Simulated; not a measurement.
# H2F (doublet): wave-function methods side by side at distance H1–H2 along a hydrogen transfer = 0.693 Å, cc-pVDZ, part 2 of 2

Gaussian basis; cc-pVDZ, core rule «outside noble gas», up to 1 orbitals frozen.

## 13. CASSCF and MRCISD+Q, 9 electrons in 6 orbitals

in.yaml reads:

```yaml
crystal:
  periodic: [false, false, false]
  atoms:
    - {symbol: H, position_ang: [0.000000, 0.000000, -0.864667]}
    - {symbol: H, position_ang: [0.000000, 0.000000, -0.171667]}
    - {symbol: F, position_ang: [0.000000, 0.000000, 1.036333]}
basis:
  gaussian: {orbitals: cc-pVDZ}
magnetization: {spin_polarized: false, initial_magnetization: 1}
correlation: {method: fic_mrcisd_q, electrons: outside_noble_gas, active_space: {window: {electrons: 9, orbitals: 6}, shells: [{species: F, l: s, shell: 2}, {species: F, l: p, shell: 2}, {species: H, l: s, shell: 1}]}}
```

On the command line:

```
dft run in.yaml --threads 1 --pin off --events-out ev --progress --plain --max-ram 5632MiB --backend cpu
```

Log, cut to the lines that bear on the results:

```text
Functional definition: HF
  name "HF"
  cite "Fock, Z. Phys. 61, 126 (1930) doi:10.1007/BF01340294"
  parent pbe
[...]
347 factors; integrals over basis functions are off by at most 9.9e-8 eV
[...]
mean field -2733.33502616 eV, -100.4482094902 hartree, gradient 3.2e-6 eV, S^2 0.750000; 5 other end points of the search recorded, 0 dependent functions left out
reference -2733.33502616 eV, -100.4482094902 hartree; 6, 5 occupied and 18, 19 virtual orbitals, 347 factors
state -2734.11299985 eV, -100.4767994962 hartree
contracted CI cycle   1: correlation 0.00000000 eV, 0.0000000000 hartree, residual 2.81e1 eV
contracted CI cycle   2: correlation -4.82632779 eV, -0.1773642749 hartree, residual 4.23e0 eV
contracted CI cycle   3: correlation -4.98457000 eV, -0.1831795688 hartree, residual 1.04e0 eV
contracted CI cycle   4: correlation -4.99499486 eV, -0.1835626755 hartree, residual 2.35e-1 eV
contracted CI cycle   5: correlation -4.99545943 eV, -0.1835797480 hartree, residual 4.66e-2 eV
contracted CI cycle   6: correlation -4.99547704 eV, -0.1835803953 hartree, residual 9.19e-3 eV
contracted CI cycle   7: correlation -4.99547773 eV, -0.1835804205 hartree, residual 1.72e-3 eV
contracted CI cycle   8: correlation -4.99547775 eV, -0.1835804214 hartree, residual 3.15e-4 eV
state -2734.11299985 eV, -100.4767994962 hartree; corrected -2739.30014620 eV, -100.6674236085 hartree
Total energy: -2739.30014620 eV, -100.6674236085 hartree
Checks for a lower state left out: starts, orbital_swaps
```

Wall time 0.49 s (1 thread of AMD EPYC 7R13, shared host).

From the report: 32 determinants; active occupations 2.00, 2.00, 2.00, 1.97, 1.00, 0.03.

## 14. CASSCF and MRCISD+Q(relaxed), 9 electrons in 6 orbitals

in.yaml reads:

```yaml
crystal:
  periodic: [false, false, false]
  atoms:
    - {symbol: H, position_ang: [0.000000, 0.000000, -0.864667]}
    - {symbol: H, position_ang: [0.000000, 0.000000, -0.171667]}
    - {symbol: F, position_ang: [0.000000, 0.000000, 1.036333]}
basis:
  gaussian: {orbitals: cc-pVDZ}
magnetization: {spin_polarized: false, initial_magnetization: 1}
correlation: {method: fic_mrcisd_q_relaxed, electrons: outside_noble_gas, active_space: {window: {electrons: 9, orbitals: 6}, shells: [{species: F, l: s, shell: 2}, {species: F, l: p, shell: 2}, {species: H, l: s, shell: 1}]}}
```

Same command.

Log, cut to the lines that bear on the results:

```text
Functional definition: HF
  name "HF"
  cite "Fock, Z. Phys. 61, 126 (1930) doi:10.1007/BF01340294"
  parent pbe
[...]
347 factors; integrals over basis functions are off by at most 9.9e-8 eV
[...]
mean field -2733.33502616 eV, -100.4482094902 hartree, gradient 3.2e-6 eV, S^2 0.750000; 5 other end points of the search recorded, 0 dependent functions left out
reference -2733.33502616 eV, -100.4482094902 hartree; 6, 5 occupied and 18, 19 virtual orbitals, 347 factors
state -2734.11299985 eV, -100.4767994962 hartree
contracted CI cycle   1: correlation 0.00000000 eV, 0.0000000000 hartree, residual 2.81e1 eV
contracted CI cycle   2: correlation -4.82632779 eV, -0.1773642749 hartree, residual 4.47e0 eV
contracted CI cycle   3: correlation -5.00112367 eV, -0.1837879050 hartree, residual 1.71e0 eV
contracted CI cycle   4: correlation -5.02767431 eV, -0.1847636230 hartree, residual 4.50e-1 eV
contracted CI cycle   5: correlation -5.02953153 eV, -0.1848318748 hartree, residual 1.45e-1 eV
contracted CI cycle   6: correlation -5.02973361 eV, -0.1848393007 hartree, residual 4.48e-2 eV
contracted CI cycle   7: correlation -5.02975188 eV, -0.1848399723 hartree, residual 1.32e-2 eV
contracted CI cycle   8: correlation -5.02975369 eV, -0.1848400388 hartree, residual 4.98e-3 eV
contracted CI cycle   9: correlation -5.02975399 eV, -0.1848400499 hartree, residual 1.99e-3 eV
contracted CI cycle  10: correlation -5.02975403 eV, -0.1848400513 hartree, residual 6.11e-4 eV
state -2734.11299985 eV, -100.4767994962 hartree; corrected -2739.33945420 eV, -100.6688681509 hartree
Total energy: -2739.33945420 eV, -100.6688681509 hartree
Checks for a lower state left out: starts, orbital_swaps
```

Run time: 0.58 s. Hardware: 1 thread of AMD EPYC 7R13, shared host.

From the report: 32 determinants; active occupations 2.00, 2.00, 2.00, 1.97, 1.00, 0.03.

## 15. CASSCF and NEVPT2, 9 electrons in 6 orbitals

in.yaml reads:

```yaml
crystal:
  periodic: [false, false, false]
  atoms:
    - {symbol: H, position_ang: [0.000000, 0.000000, -0.864667]}
    - {symbol: H, position_ang: [0.000000, 0.000000, -0.171667]}
    - {symbol: F, position_ang: [0.000000, 0.000000, 1.036333]}
basis:
  gaussian: {orbitals: cc-pVDZ}
magnetization: {spin_polarized: false, initial_magnetization: 1}
correlation: {method: sc_nevpt2, electrons: outside_noble_gas, active_space: {window: {electrons: 9, orbitals: 6}, shells: [{species: F, l: s, shell: 2}, {species: F, l: p, shell: 2}, {species: H, l: s, shell: 1}]}}
```

Launched as before.

Log:

```text
Functional definition: HF
  name "HF"
  cite "Fock, Z. Phys. 61, 126 (1930) doi:10.1007/BF01340294"
  parent pbe
  exchange = exact_x
  correlation = 0
347 factors; integrals over basis functions are off by at most 9.9e-8 eV
mean field evaluation 1: about -2731.5758 eV, gradient 1.9e1 eV
mean field evaluation 2: about -2731.5761 eV, gradient 1.9e1 eV
mean field evaluation 4: about -2733.0741 eV, gradient 4.1e0 eV
mean field evaluation 8: about -2733.3348 eV, gradient 3.3e-1 eV
mean field evaluation 16: about -2733.2275 eV, gradient 2.1e0 eV
mean field evaluation 32: about -2733.3230 eV, gradient 3.2e-1 eV
mean field -2733.33502616 eV, -100.4482094902 hartree, gradient 3.2e-6 eV, S^2 0.750000; 5 other end points of the search recorded, 0 dependent functions left out
reference -2733.33502616 eV, -100.4482094902 hartree; 6, 5 occupied and 18, 19 virtual orbitals, 347 factors
state -2734.11299985 eV, -100.4767994962 hartree
state -2734.11299985 eV, -100.4767994962 hartree; corrected -2738.51931213 eV, -100.6387284857 hartree
Total energy: -2738.51931213 eV, -100.6387284857 hartree
Checks for a lower state left out: starts, orbital_swaps
```

Run time: 0.21 s. Hardware: 1 thread of AMD EPYC 7R13, shared host.

From the report: 32 determinants; active occupations 2.00, 2.00, 2.00, 1.97, 1.00, 0.03.

## 16. Natural occupations

Natural occupations of the CASSCF valence state about the gap (report; correlated orbitals 1 to 6): 2.000, 2.000, 1.999, 1.974, 1.001, 0.026. The count of effectively unpaired electrons, Σ n²(2 − n)², is 1.01; a single determinant of this spin has 1.

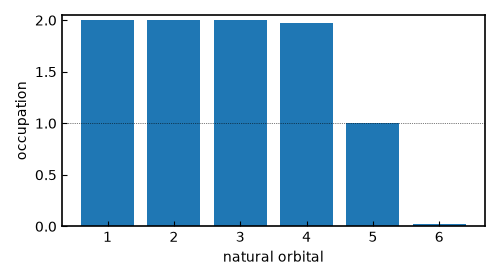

Natural occupations of the CASSCF valence state.

## 17. Misses and costs

The yardstick is UCCSDTQ, where the cluster series has nearly closed. Rows without a time come out of other runs: HF, MP2 and CCSD of CCSD(T), CCSDT of CCSDT(Q), CASSCF and MRCISD of the multireference runs. The times of RCCSD(T), UCCSD(T) include forces.

Differences are taken before rounding.

```
                   method  energy from the lowest RHF (kJ/mol)  from UCCSDTQ (kJ/mol)        time
                      RHF                                  0.0                 +580.4            
                      UHF                                -27.0                 +553.4            
                     RMP2                               -521.8                  +58.5            
                     UMP2                               -524.0                  +56.4            
                     CISD                               -547.5                  +32.9      0.58 s
                    RCCSD                               -573.0                   +7.4            
                    UCCSD                               -573.5                   +6.8            
                 RCCSD(T)                               -579.0                   +1.4      0.76 s
                 UCCSD(T)                               -579.1                   +1.3      0.73 s
                  BCCD(T)                               -578.9                   +1.5      0.79 s
                   RCCSDT                               -579.5                   +0.9            
                   UCCSDT                               -579.6                   +0.8            
                RCCSDT(Q)                               -580.3                    0.0         4 s
                UCCSDT(Q)                               -580.4                    0.0       3.5 s
                  RCCSDTQ                               -580.3                    0.0  19 s (GPU)
                  UCCSDTQ                               -580.4                      0  19 s (GPU)
              CASSCF pair                                -69.2                 +511.2            
              NEVPT2 pair                               -541.4                  +39.0      0.21 s
           CASSCF valence                                -75.1                 +505.3            
           NEVPT2 valence                               -500.2                  +80.2      0.21 s
           MRCISD valence                               -557.1                  +23.3            
         MRCISD+Q valence                               -575.5                   +4.8      0.49 s
MRCISD+Q(relaxed) valence                               -579.3                   +1.0      0.58 s
```

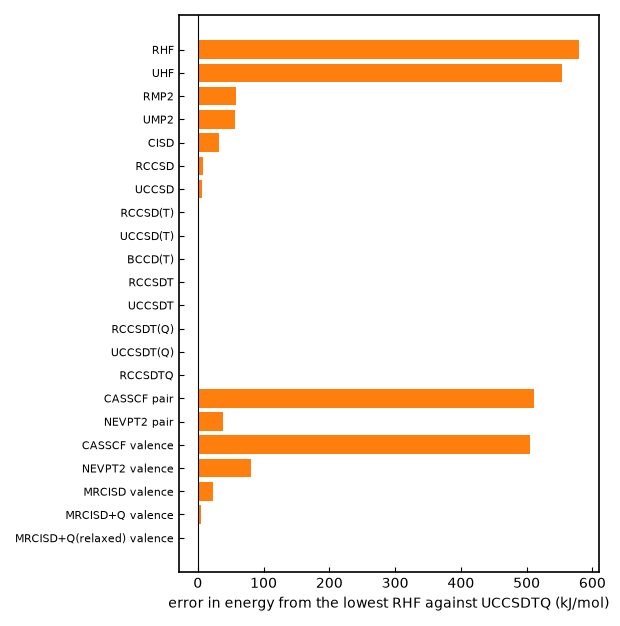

How far each level lands from UCCSDTQ.

Some runs used a GPU and others CPU threads alone; cost is compared among the CPU runs only.

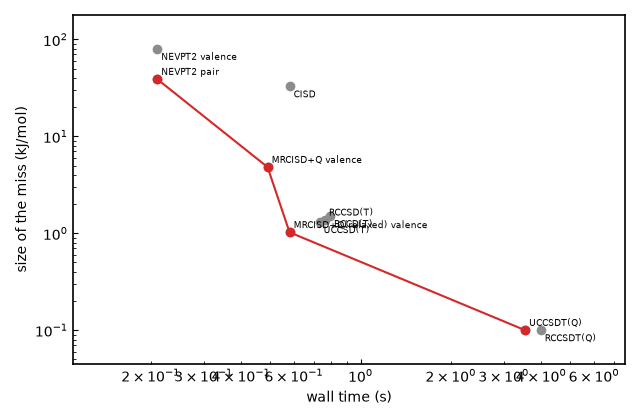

Accuracy for the time spent; red marks the levels that beat every quicker one drawn. Misses under 0.1 kJ/mol are drawn at that value. Times are from a shared host. Runs this short are mostly start-up, so their order is noise.

Not comparable, so not listed: CASSCF and MRCISD+Q, 3 electrons in 3 orbitals (they don't share determinant, frozen orbitals or solution with the rows shown, or repeat one).

## 18. Summary of results

This closing draws on all 2 parts.

| quantity | value |
| --- | --- |
| UCCSDTQ below the RHF energy | -6.0150 eV |
| RMP2 from UCCSDTQ | +58.5 kJ/mol |
| UMP2 from UCCSDTQ | +56.4 kJ/mol |
| RCCSD from UCCSDTQ | +7.4 kJ/mol |
| RCCSD(T) from UCCSDTQ | +1.4 kJ/mol |
| UCCSD(T) from UCCSDTQ | +1.3 kJ/mol |
| RCCSDT(Q) from UCCSDTQ | 0.0 kJ/mol |
| UCCSDT(Q) from UCCSDTQ | 0.0 kJ/mol |
| NEVPT2 pair from UCCSDTQ | +39.0 kJ/mol |
| NEVPT2 valence from UCCSDTQ | +80.2 kJ/mol |
| MRCISD+Q valence from UCCSDTQ | +4.8 kJ/mol |
| levels within 1 kcal/mol (43 meV) | RCCSD(T), UCCSD(T), BCCD(T), RCCSDT, UCCSDT, RCCSDT(Q), UCCSDT(Q), RCCSDTQ, MRCISD+Q(relaxed) valence |
| T1 diagnostic | 0.038 |
| effectively unpaired electrons | 1.01 |

In words: RCCSD(T) misses by +1.4 kJ/mol, 0.2 % of the correlation energy. One determinant dominates. Of the multireference levels listed MRCISD+Q(relaxed) valence comes nearest in total energy (+1.0 kJ/mol), which doesn't show that its space is the better one. These misses are within one basis, not against nature; the frozen cores of restricted and unrestricted runs differ, which can shift their rows.
